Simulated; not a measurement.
# As on the Si site in SiC: how the atoms around it move

As on the Si site in SiC, a crystal with space group P6₃mc: charge state −1, in a supercell of 108 atoms. The atoms were relaxed with r²SCAN.

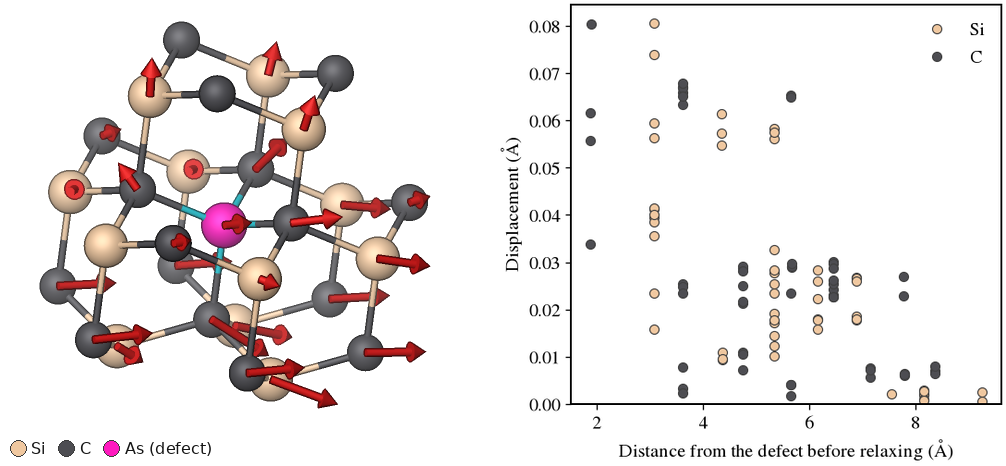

Left: the surroundings of the defect before relaxing, with arrows 19 times as long as the displacements. Right: how far each other atom moves.

The nearest neighbours of the As atom are four C. Their distance from it grows from 1.89 to 1.93 Å on average. The largest displacement of another atom is 0.08 Å; beyond 4.6 Å, half the shortest distance between a defect and its periodic image, no atom moves by more than 0.07 Å.

Cost of the run (relaxation of atoms, r2SCAN, Si53AsC54, 108 atoms, charge -1, k-mesh 1×1×1, cutoff 500 eV): 3.8 min of wall time on 4 threads of Arm Neoverse V1, shared host.
